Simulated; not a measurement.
Single-point calculation of CoO (part 1 of 2)

The run: single-point calculation of CoO (4 atoms in the cell). Method and program: DFT, PBE, plane waves, PAW, PAW set soft_1, Ueff = 3.32 eV on Co d, spin-polarised.

The structure derives from a Materials Project entry.

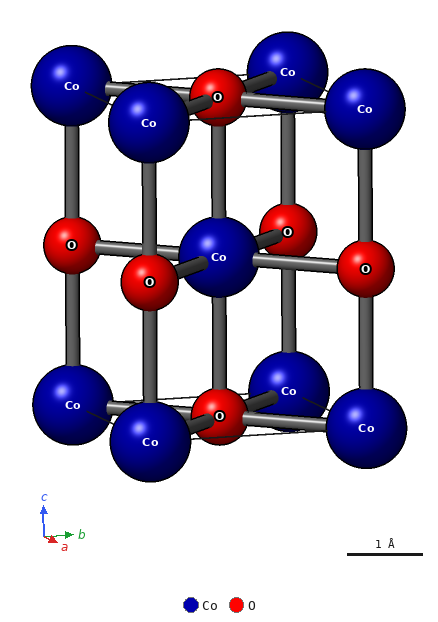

*The structure (ball-and-stick view of the cell of the calculation, seen slightly off an axis).*

## The input
```yaml
crystal:
  lattice:
    - [-1.5368339247, -0.8872914801, -2.4730587386]
    - [-1.5368339247, 2.6618744403, 0.0]
    - [3.0736678494, 1.7745829602, -2.4730587386]
  atoms:
    - { symbol: Co, position: [0.5, 0.5, 0.5], spin: 2.88 }
    - { symbol: Co, position: [0.0, 0.0, 0.0], spin: 2.88 }
    - { symbol: O, position: [0.5, 0.5, 1.0], spin: 0.24 }
    - { symbol: O, position: [1.0, 0.0, 0.5], spin: 0.24 }
  symmetry: { detect: false }
basis:
  ecutwfc: "400 eV"
  xc_grid: 1
kpoints:
  mp_grid: { grid: [10, 10, 6] }
hamiltonian:
  xc: pbe
  pseudopotentials: { kind: paw, paw: { folder: soft_1 } }
  hubbard: { sites: [{ species: Co, l: d, u_eff: 3.32 }] }
scf:
  occupations: { method: gaussian, width: 0.05 }
output:
  forces: true
  eigenvalues: true
  stress: true
magnetization:
  spin_polarized: true
```

Hardware: 4 threads of Intel Xeon (Granite Rapids), 64 GiB of memory available, shared host.

Command:
```bash
dft run input.yaml --threads 4 --pin off --max-ram 8192MiB --backend cpu --events-out ev --progress --plain --runs-dir out
```

## Log
```
Warning: basis.ecutwfc = 400 eV is below the records' recommended 420 eV, and the density's cutoff is lower with it unless basis.ecutrho_ratio is high enough to keep the records' density cutoff: compare with a run at a higher cutoff
Co: projections on atomic orbitals take those of the free atom [Ne] 3s2 3p6 3d7 4s2, of charge +0.00 (hamiltonian.pseudopotentials.projection_atoms); the dataset's partial waves leave at most 1.3e-6 of an orbital's norm unspanned inside its sphere
O: projections on atomic orbitals take those of the free atom [He] 2s2 2p4, of charge +0.00 (hamiltonian.pseudopotentials.projection_atoms); the dataset's partial waves leave at most 1.9e-8 of an orbital's norm unspanned inside its sphere
Engine: dft, x86_64-unknown-linux-gnu
Pseudopotentials: kind: paw
Pseudopotential: Co, paw, valence charge 17, recommended cutoff 420 eV (normal), [file]
Pseudopotential: O, paw, valence charge 6, recommended cutoff 420 eV (normal), [file]
Functional definition: PBE
  parameter kappa = 0.804
  parameter beta = 0.06672455060314922
  exchange = pbe_x(kappa = kappa, mu = beta*pi^2/3)
  correlation = pbe_c(beta = beta)
Crystal: 4 atoms, lattice volume = 40.468 Å³
Basis set: ecut = 400 eV, 709 PW (Γ)
Bands: 32, of which v1, the nominal top of the filled ones, is band 23 counted from 1 (22 counted from 0)
Symmetry: 1 space group operations
k-points: 304 of 600 (time reversal used)
Non-local potential: Co, projectors of the file, l = 0: 3, l = 1: 2, l = 2: 3, l = 3: 1
Non-local potential: O, projectors of the file, l = 0: 2, l = 1: 2, l = 2: 1
PAW form: soft (Blöchl's): semilocal exchange-correlation on the pseudo side does not see the compensation charge
PAW one-centre angular grid: Co, 590 points (default); XC on 64 Gauss nodes
PAW one-centre angular grid: O, 110 points (default); XC on 64 Gauss nodes
Initial density: superposition of atomic densities (chi_scale 0.1, normalization cell, long waves kept (reshape's long-wave potential 0.00 eV rms))
Starting moments: Σ|m| = 6.24 μB on 4 of 4 sites
Initial wavefunctions: pseudopotential atomic-orbital guess
Functional: x = pbe(κ = 0.804, μ = 0.2195149727645171), c = pbe(β = 0.06672455060314922)
SCF iter   1: F=—  HF=-11384.621697 eV  |F-HF|=—  |Δ(HF+E_count)|=         —  Δρ=3.71e-1 (↑1.23e-1 ↓3.71e-1)  dr2=7.18e1  dr2_m=8.13e0  M=3.108 μB ∫|m|=3.108 μB  β_m=0.30  ethr=3.10e-3  ⟨swp⟩=5.8  Hψ=69551  notcnv=0
preconditioner: auto → Kerker (q_TF=auto, 2.787 Å⁻¹)  [metal: Δε(μ)=0.000 eV  Ē_g=12.751 eV  σ=0.050 eV  W_gap=0.00  n_scr=14 (ndim 8)  ℏωp=32.0 eV  f_vac=0.000  D(μ)=9.47/eV (n_scr^D=192)]
spin=Collinear: Kerker preconditioning applied to the charge; magnetization (m = ρ↑ − ρ↓) channel mixes plain (no charge-response kernel on spin).
SCF iter   2: F=—  HF=-11380.753115 eV  |F-HF|=—  |Δ(HF+E_count)|=    3.87e0  Δρ=1.11e-1 (↑5.70e-2 ↓1.11e-1)  dr2=4.13e0  dr2_m=1.35e0  M=6.000 μB ∫|m|=6.005 μB  β_m=0.30  ethr=3.10e-3  ⟨swp⟩=3.5  Hψ=48179  notcnv=0  defer=1916
SCF iter   3: F=—  HF=-11380.437194 eV  |F-HF|=—  |Δ(HF+E_count)|=   3.16e-1  Δρ=5.76e-2 (↑4.22e-2 ↓5.76e-2)  dr2=8.63e-1  dr2_m=6.28e-1  M=6.000 μB ∫|m|=6.004 μB  β_m=1.00  ethr=3.10e-3  ⟨swp⟩=3.1  Hψ=38866  notcnv=0  defer=1777
SCF iter   4: F=—  HF=-11380.886286 eV  |F-HF|=—  |Δ(HF+E_count)|=   4.49e-1  Δρ=7.44e-2 (↑3.15e-2 ↓7.44e-2)  dr2=2.79e0  dr2_m=3.54e-1  M=5.352 μB ∫|m|=5.370 μB  β_m=0.30  ethr=1.88e-3  ⟨swp⟩=2.8  Hψ=42763  notcnv=0  defer=1801
SCF iter   5: F=—  HF=-11380.779755 eV  |F-HF|=—  |Δ(HF+E_count)|=   1.07e-1  Δρ=1.95e-2 (↑8.39e-3 ↓1.95e-2)  dr2=9.30e-2  dr2_m=5.56e-2  M=6.000 μB ∫|m|=6.023 μB  β_m=1.00  ethr=1.88e-3  ⟨swp⟩=2.8  Hψ=35130  notcnv=0  defer=1801
SCF iter   6: F=—  HF=-11380.919757 eV  |F-HF|=—  |Δ(HF+E_count)|=   1.40e-1  Δρ=1.69e-2 (↑8.51e-3 ↓1.69e-2)  dr2=1.95e-1  dr2_m=1.27e-2  M=6.000 μB ∫|m|=6.032 μB  β_m=0.30  ethr=2.02e-4  ⟨swp⟩=2.1  Hψ=24415  notcnv=0  defer=1797
SCF iter   7: F=—  HF=-11381.030676 eV  |F-HF|=—  |Δ(HF+E_count)|=   1.11e-1  Δρ=1.55e-2 (↑8.08e-3 ↓1.55e-2)  dr2=1.78e-1  dr2_m=8.19e-3  M=6.000 μB ∫|m|=6.034 μB  β_m=0.30  ethr=2.02e-4  ⟨swp⟩=1.6  Hψ=18904  notcnv=0  defer=1797
Mixer restart at iter 7: flushing history
spin-set hold released at iteration 7 (site moments contracting): the magnetisation degrees of freedom join the quasi-Newton model from the next iteration; the mixer history was flushed
SCF iter   8: F=—  HF=-11381.084795 eV  |F-HF|=—  |Δ(HF+E_count)|=   5.41e-2  Δρ=4.97e-2 (↑3.34e-3 ↓4.97e-2)  dr2=9.81e-1  dr2_m=2.22e-1  M=5.995 μB ∫|m|=6.028 μB  β_m=0.23  ethr=2.02e-4  ⟨swp⟩=2.2  Hψ=26702  notcnv=0  defer=1797  recentre
SCF iter   9: F=—  HF=-11381.089881 eV  |F-HF|=—  |Δ(HF+E_count)|=   5.09e-3  Δρ=4.77e-2 (↑4.08e-3 ↓4.77e-2)  dr2=9.53e-1  dr2_m=1.95e-1  M=5.999 μB ∫|m|=6.032 μB  β_m=0.05  ethr=2.02e-4  ⟨swp⟩=2.0  Hψ=27549  notcnv=0  defer=1787
SCF iter  10: F=—  HF=-11381.115434 eV  |F-HF|=—  |Δ(HF+E_count)|=   2.56e-2  Δρ=2.11e-2 (↑2.85e-3 ↓2.11e-2)  dr2=5.94e-2  dr2_m=3.93e-2  M=5.996 μB ∫|m|=6.028 μB  β_m=0.20  ethr=2.02e-4  ⟨swp⟩=2.0  Hψ=20439  notcnv=0  defer=1787
SCF iter  11: F=—  HF=-11381.171031 eV  |F-HF|=—  |Δ(HF+E_count)|=   5.56e-2  Δρ=2.57e-2 (↑2.20e-3 ↓2.57e-2)  dr2=8.18e-2  dr2_m=6.01e-2  M=5.974 μB ∫|m|=6.005 μB  β_m=0.34  ethr=1.29e-4  ⟨swp⟩=2.0  Hψ=21559  notcnv=0  defer=1787
SCF iter  12: F=—  HF=-11381.194152 eV  |F-HF|=—  |Δ(HF+E_count)|=   2.31e-2  Δρ=2.61e-2 (↑1.35e-3 ↓2.61e-2)  dr2=7.67e-2  dr2_m=6.23e-2  M=5.943 μB ∫|m|=5.974 μB  β_m=0.51  ethr=1.29e-4  ⟨swp⟩=1.5  Hψ=22958  notcnv=0  defer=1787
SCF iter  13: F=—  HF=-11381.306160 eV  |F-HF|=—  |Δ(HF+E_count)|=   1.12e-1  Δρ=3.52e-2 (↑1.17e-3 ↓3.52e-2)  dr2=1.21e-1  dr2_m=1.13e-1  M=5.892 μB ∫|m|=5.923 μB  β_m=0.22  ethr=1.29e-4  ⟨swp⟩=2.0  Hψ=21031  notcnv=0  defer=1787
SCF iter  14: F=—  HF=-11381.203021 eV  |F-HF|=—  |Δ(HF+E_count)|=   1.03e-1  Δρ=2.59e-2 (↑8.41e-4 ↓2.59e-2)  dr2=6.64e-2  dr2_m=6.12e-2  M=5.925 μB ∫|m|=5.957 μB  β_m=0.72  ethr=1.29e-4  ⟨swp⟩=1.5  Hψ=21793  notcnv=0  defer=1787
SCF iter  15: F=—  HF=-11381.146948 eV  |F-HF|=—  |Δ(HF+E_count)|=   5.61e-2  Δρ=1.70e-2 (↑9.27e-4 ↓1.70e-2)  dr2=3.39e-2  dr2_m=2.62e-2  M=5.917 μB ∫|m|=5.949 μB  β_m=0.68  ethr=1.29e-4  ⟨swp⟩=1.5  Hψ=19117  notcnv=0  defer=1789
SCF iter  16: F=—  HF=-11381.150323 eV  |F-HF|=—  |Δ(HF+E_count)|=   3.37e-3  Δρ=2.09e-2 (↑2.20e-3 ↓2.09e-2)  dr2=1.00e-1  dr2_m=3.94e-2  M=5.881 μB ∫|m|=5.909 μB  β_m=0.65  ethr=7.38e-5  ⟨swp⟩=2.0  Hψ=21836  notcnv=0  defer=1789
SCF iter  17: F=—  HF=-11381.165008 eV  |F-HF|=—  |Δ(HF+E_count)|=   1.47e-2  Δρ=2.89e-2 (↑2.94e-3 ↓2.89e-2)  dr2=2.64e-1  dr2_m=7.51e-2  M=5.920 μB ∫|m|=5.950 μB  β_m=0.17  ethr=7.38e-5  ⟨swp⟩=2.0  Hψ=20201  notcnv=0  defer=1789
SCF iter  18: F=—  HF=-11381.191040 eV  |F-HF|=—  |Δ(HF+E_count)|=   2.60e-2  Δρ=3.23e-2 (↑2.48e-3 ↓3.23e-2)  dr2=3.16e-1  dr2_m=9.53e-2  M=5.899 μB ∫|m|=5.927 μB  β_m=0.42  ethr=7.38e-5  ⟨swp⟩=1.6  Hψ=20417  notcnv=0  defer=1789
SCF iter  19: F=—  HF=-11381.145564 eV  |F-HF|=—  |Δ(HF+E_count)|=   4.55e-2  Δρ=1.59e-2 (↑1.73e-3 ↓1.59e-2)  dr2=2.87e-2  dr2_m=2.31e-2  M=5.939 μB ∫|m|=5.970 μB  β_m=0.45  ethr=7.38e-5  ⟨swp⟩=2.0  Hψ=20878  notcnv=0  defer=1789
SCF iter  20: F=—  HF=-11381.201812 eV  |F-HF|=—  |Δ(HF+E_count)|=   5.62e-2  Δρ=3.55e-2 (↑2.75e-3 ↓3.55e-2)  dr2=3.96e-1  dr2_m=1.14e-1  M=5.928 μB ∫|m|=5.957 μB  β_m=0.51  ethr=6.24e-5  ⟨swp⟩=2.0  Hψ=22904  notcnv=0  defer=1789  recentre
SCF iter  21: F=—  HF=-11381.186141 eV  |F-HF|=—  |Δ(HF+E_count)|=   1.57e-2  Δρ=4.12e-2 (↑2.28e-3 ↓4.12e-2)  dr2=6.23e-1  dr2_m=1.53e-1  M=5.911 μB ∫|m|=5.941 μB  β_m=0.26  ethr=6.24e-5  ⟨swp⟩=1.0  Hψ=19264  notcnv=0  defer=1789
SCF iter  22: F=—  HF=-11381.140272 eV  |F-HF|=—  |Δ(HF+E_count)|=   4.59e-2  Δρ=1.38e-2 (↑1.95e-3 ↓1.38e-2)  dr2=2.96e-2  dr2_m=1.68e-2  M=5.875 μB ∫|m|=5.904 μB  β_m=0.76  ethr=6.24e-5  ⟨swp⟩=2.1  Hψ=24867  notcnv=0  defer=1789
SCF iter  23: F=—  HF=-11381.133361 eV  |F-HF|=—  |Δ(HF+E_count)|=   6.91e-3  Δρ=2.51e-2 (↑1.86e-3 ↓2.51e-2)  dr2=2.28e-1  dr2_m=5.74e-2  M=5.928 μB ∫|m|=5.960 μB  β_m=0.88  ethr=6.24e-5  ⟨swp⟩=2.0  Hψ=26713  notcnv=0  defer=1789  recentre
SCF iter  24: F=—  HF=-11381.144467 eV  |F-HF|=—  |Δ(HF+E_count)|=   1.11e-2  Δρ=2.15e-2 (↑2.04e-3 ↓2.15e-2)  dr2=1.12e-1  dr2_m=4.30e-2  M=5.921 μB ∫|m|=5.952 μB  β_m=0.73  ethr=6.24e-5  ⟨swp⟩=1.3  Hψ=19941  notcnv=0  defer=1789
SCF iter  25: F=—  HF=-11381.164460 eV  |F-HF|=—  |Δ(HF+E_count)|=   2.00e-2  Δρ=4.20e-2 (↑1.36e-3 ↓4.20e-2)  dr2=6.63e-1  dr2_m=1.57e-1  M=5.914 μB ∫|m|=5.946 μB  β_m=0.58  ethr=6.24e-5  ⟨swp⟩=1.9  Hψ=19952  notcnv=0  defer=1789  recentre
SCF iter  26: F=—  HF=-11381.142164 eV  |F-HF|=—  |Δ(HF+E_count)|=   2.23e-2  Δρ=3.04e-2 (↑1.22e-3 ↓3.04e-2)  dr2=3.49e-1  dr2_m=8.23e-2  M=5.907 μB ∫|m|=5.938 μB  β_m=0.50  ethr=6.24e-5  ⟨swp⟩=1.7  Hψ=20124  notcnv=0  defer=1789
SCF iter  27: F=—  HF=-11381.124222 eV  |F-HF|=—  |Δ(HF+E_count)|=   1.79e-2  Δρ=1.92e-2 (↑1.29e-3 ↓1.92e-2)  dr2=1.51e-1  dr2_m=3.31e-2  M=5.913 μB ∫|m|=5.945 μB  β_m=0.70  ethr=6.24e-5  ⟨swp⟩=1.2  Hψ=18787  notcnv=0  defer=1789
SCF iter  28: F=—  HF=-11381.137565 eV  |F-HF|=—  |Δ(HF+E_count)|=   1.33e-2  Δρ=1.97e-2 (↑1.49e-3 ↓1.97e-2)  dr2=1.07e-1  dr2_m=3.54e-2  M=5.929 μB ∫|m|=5.961 μB  β_m=0.50  ethr=6.24e-5  ⟨swp⟩=1.2  Hψ=18948  notcnv=0  defer=1789
SCF iter  29: F=—  HF=-11381.124648 eV  |F-HF|=—  |Δ(HF+E_count)|=   1.29e-2  Δρ=1.55e-2 (↑1.25e-3 ↓1.55e-2)  dr2=9.02e-2  dr2_m=2.22e-2  M=5.920 μB ∫|m|=5.952 μB  β_m=0.49  ethr=6.24e-5  ⟨swp⟩=1.2  Hψ=18913  notcnv=0  defer=1789
SCF iter  30: F=—  HF=-11381.127891 eV  |F-HF|=—  |Δ(HF+E_count)|=   3.24e-3  Δρ=9.78e-3 (↑1.08e-3 ↓9.78e-3)  dr2=1.17e-2  dr2_m=9.04e-3  M=5.913 μB ∫|m|=5.944 μB  β_m=0.43  ethr=6.24e-5  ⟨swp⟩=1.1  Hψ=18606  notcnv=0  defer=1789
SCF iter  31: F=—  HF=-11381.121643 eV  |F-HF|=—  |Δ(HF+E_count)|=   6.25e-3  Δρ=5.68e-3 (↑1.37e-3 ↓5.68e-3)  dr2=8.20e-3  dr2_m=3.41e-3  M=5.914 μB ∫|m|=5.945 μB  β_m=0.49  ethr=2.54e-5  ⟨swp⟩=1.0  Hψ=18346  notcnv=0  defer=1789
SCF iter  32: F=—  HF=-11381.124242 eV  |F-HF|=—  |Δ(HF+E_count)|=   2.60e-3  Δρ=6.62e-3 (↑6.22e-4 ↓6.62e-3)  dr2=7.32e-3  dr2_m=4.08e-3  M=5.911 μB ∫|m|=5.942 μB  β_m=0.35  ethr=1.78e-5  ⟨swp⟩=1.2  Hψ=18100  notcnv=0  defer=1789
SCF iter  33: F=—  HF=-11381.129205 eV  |F-HF|=—  |Δ(HF+E_count)|=   4.96e-3  Δρ=8.36e-3 (↑5.85e-4 ↓8.36e-3)  dr2=7.41e-3  dr2_m=6.43e-3  M=5.916 μB ∫|m|=5.948 μB  β_m=0.58  ethr=1.59e-5  ⟨swp⟩=1.0  Hψ=18283  notcnv=0  defer=1789
SCF iter  34: F=—  HF=-11381.135939 eV  |F-HF|=—  |Δ(HF+E_count)|=   6.73e-3  Δρ=1.30e-2 (↑7.87e-4 ↓1.30e-2)  dr2=3.15e-2  dr2_m=1.57e-2  M=5.926 μB ∫|m|=5.958 μB  β_m=0.18  ethr=1.59e-5  ⟨swp⟩=1.0  Hψ=18106  notcnv=0  defer=1789  recentre
SCF iter  35: F=—  HF=-11381.136194 eV  |F-HF|=—  |Δ(HF+E_count)|=   2.55e-4  Δρ=1.11e-2 (↑5.54e-4 ↓1.11e-2)  dr2=1.42e-2  dr2_m=1.12e-2  M=5.918 μB ∫|m|=5.950 μB  β_m=0.13  ethr=1.59e-5  ⟨swp⟩=1.0  Hψ=18272  notcnv=0  defer=1789
SCF iter  36: F=—  HF=-11381.128350 eV  |F-HF|=—  |Δ(HF+E_count)|=   7.84e-3  Δρ=7.94e-3 (↑6.30e-4 ↓7.94e-3)  dr2=6.43e-3  dr2_m=5.83e-3  M=5.919 μB ∫|m|=5.951 μB  β_m=0.62  ethr=1.59e-5  ⟨swp⟩=1.0  Hψ=18003  notcnv=0  defer=1789
SCF iter  37: F=—  HF=-11381.124738 eV  |F-HF|=—  |Δ(HF+E_count)|=   3.61e-3  Δρ=9.27e-3 (↑7.28e-4 ↓9.27e-3)  dr2=2.10e-2  dr2_m=7.94e-3  M=5.929 μB ∫|m|=5.961 μB  β_m=0.48  ethr=1.40e-5  ⟨swp⟩=1.0  Hψ=18217  notcnv=0  defer=1789
SCF iter  38: F=—  HF=-11381.124098 eV  |F-HF|=—  |Δ(HF+E_count)|=   6.40e-4  Δρ=8.98e-3 (↑7.12e-4 ↓8.98e-3)  dr2=2.08e-2  dr2_m=7.45e-3  M=5.926 μB ∫|m|=5.958 μB  β_m=0.33  ethr=1.40e-5  ⟨swp⟩=1.0  Hψ=19157  notcnv=0  defer=1785
SCF iter  39: F=—  HF=-11381.129166 eV  |F-HF|=—  |Δ(HF+E_count)|=   5.07e-3  Δρ=8.79e-3 (↑6.37e-4 ↓8.79e-3)  dr2=8.66e-3  dr2_m=7.11e-3  M=5.927 μB ∫|m|=5.959 μB  β_m=0.26  ethr=1.40e-5  ⟨swp⟩=1.0  Hψ=17727  notcnv=0  defer=1785
SCF iter  40: F=—  HF=-11381.121970 eV  |F-HF|=—  |Δ(HF+E_count)|=   7.20e-3  Δρ=4.14e-3 (↑5.70e-4 ↓4.14e-3)  dr2=1.99e-3  dr2_m=1.65e-3  M=5.928 μB ∫|m|=5.960 μB  β_m=0.68  ethr=1.40e-5  ⟨swp⟩=1.0  Hψ=18309  notcnv=0  defer=1785
SCF iter  41: F=—  HF=-11381.123081 eV  |F-HF|=—  |Δ(HF+E_count)|=   1.11e-3  Δρ=5.79e-3 (↑3.07e-4 ↓5.79e-3)  dr2=3.76e-3  dr2_m=3.04e-3  M=5.924 μB ∫|m|=5.957 μB  β_m=0.54  ethr=4.32e-6  ⟨swp⟩=1.0  Hψ=18133  notcnv=0  defer=1785
SCF iter  42: F=—  HF=-11381.121781 eV  |F-HF|=—  |Δ(HF+E_count)|=   1.30e-3  Δρ=4.32e-3 (↑3.56e-4 ↓4.32e-3)  dr2=2.28e-3  dr2_m=1.72e-3  M=5.925 μB ∫|m|=5.957 μB  β_m=0.52  ethr=4.32e-6  ⟨swp⟩=1.0  Hψ=18256  notcnv=0  defer=1785
SCF iter  43: F=—  HF=-11381.121735 eV  |F-HF|=—  |Δ(HF+E_count)|=   4.58e-5  Δρ=4.29e-3 (↑3.81e-4 ↓4.29e-3)  dr2=2.14e-3  dr2_m=1.70e-3  M=5.924 μB ∫|m|=5.957 μB  β_m=0.31  ethr=4.32e-6  ⟨swp⟩=1.0  Hψ=17756  notcnv=0  defer=1785
SCF iter  44: F=—  HF=-11381.122711 eV  |F-HF|=—  |Δ(HF+E_count)|=   9.76e-4  Δρ=5.44e-3 (↑3.62e-4 ↓5.44e-3)  dr2=4.59e-3  dr2_m=2.73e-3  M=5.926 μB ∫|m|=5.958 μB  β_m=0.31  ethr=4.32e-6  ⟨swp⟩=1.0  Hψ=17713  notcnv=0  defer=1785
SCF iter  45: F=—  HF=-11381.122314 eV  |F-HF|=—  |Δ(HF+E_count)|=   3.97e-4  Δρ=5.23e-3 (↑3.28e-4 ↓5.23e-3)  dr2=4.14e-3  dr2_m=2.49e-3  M=5.926 μB ∫|m|=5.959 μB  β_m=0.20  ethr=4.32e-6  ⟨swp⟩=1.0  Hψ=17952  notcnv=0  defer=1785
SCF iter  46: F=—  HF=-11381.122526 eV  |F-HF|=—  |Δ(HF+E_count)|=   2.13e-4  Δρ=5.63e-3 (↑3.76e-4 ↓5.63e-3)  dr2=6.06e-3  dr2_m=2.88e-3  M=5.927 μB ∫|m|=5.960 μB  β_m=0.23  ethr=4.32e-6  ⟨swp⟩=1.0  Hψ=17963  notcnv=0  defer=1785
SCF iter  47: F=—  HF=-11381.125204 eV  |F-HF|=—  |Δ(HF+E_count)|=   2.68e-3  Δρ=7.22e-3 (↑3.68e-4 ↓7.22e-3)  dr2=5.86e-3  dr2_m=4.77e-3  M=5.927 μB ∫|m|=5.960 μB  β_m=0.16  ethr=4.32e-6  ⟨swp⟩=1.0  Hψ=17825  notcnv=0  defer=1785
SCF iter  48: F=—  HF=-11381.121979 eV  |F-HF|=—  |Δ(HF+E_count)|=   3.22e-3  Δρ=4.23e-3 (↑4.26e-4 ↓4.23e-3)  dr2=2.42e-3  dr2_m=1.66e-3  M=5.928 μB ∫|m|=5.960 μB  β_m=0.60  ethr=4.32e-6  ⟨swp⟩=1.0  Hψ=17890  notcnv=0  defer=1785
SCF iter  49: F=—  HF=-11381.121813 eV  |F-HF|=—  |Δ(HF+E_count)|=   1.67e-4  Δρ=4.89e-3 (↑3.09e-4 ↓4.89e-3)  dr2=6.02e-3  dr2_m=2.16e-3  M=5.929 μB ∫|m|=5.962 μB  β_m=0.52  ethr=4.32e-6  ⟨swp⟩=1.0  Hψ=18037  notcnv=0  defer=1785
```

Run time: the run behind this (4 atoms in its input) took 98 s (wall time) on 4 threads of Intel Xeon 6975P-C (Granite Rapids). The machine was shared, so the time is rough. The program was a development build.
